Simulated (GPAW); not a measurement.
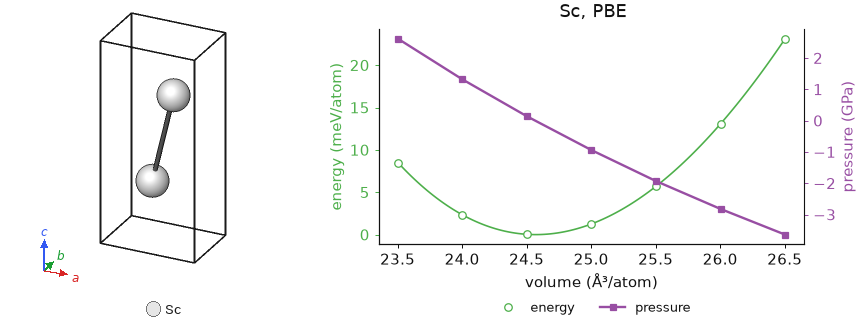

Plotted: energy and pressure against volume for Sc, space group P6_3/mmc (No. 194). The conventional cell is drawn beside the plot.

Cell as given: a = 3.309 Å, b = 3.309 Å, c = 5.273 Å, α = 90.00°, β = 90.00°, γ = 120.00°; 2 atoms.

Calculation (GPAW 26.7.0): PAW DFT in plane waves, on a grid or in atomic orbitals, no spin polarisation; energies at scaled volumes of the given cell, shape and fractions fixed, counted from the fit's minimum, third-order Birch-Murnaghan fit. Level: PBE.

k mesh 7×7×4; occupations Fermi–Dirac; smearing width 0.05 eV; potentials PAW data sets made by gpaw setup for the functional; wave cutoff 600 eV; program settings basis pw.

**How stiff is the solid, and where is its volume at rest?**

A third-order Birch–Murnaghan fit gives V0 = 24.57 Å³/atom, B0 = 54.8 GPa and B′ = 3.6.

**Read off the course of the pressure.**

It falls from 2.62 GPa at volume 23.50 Å³/atom to −3.64 GPa at 26.50 Å³/atom, and changes sign near 24.57 Å³/atom.

Keep in mind: shape and atomic fractions are frozen while scaling, which makes layered, chain and framework solids too stiff.

Run time: the PBE equation of state behind this (2 atoms in its input) took 1.9 min of wall time on one thread of Arm Neoverse V2. The host was shared, so the time is rough.
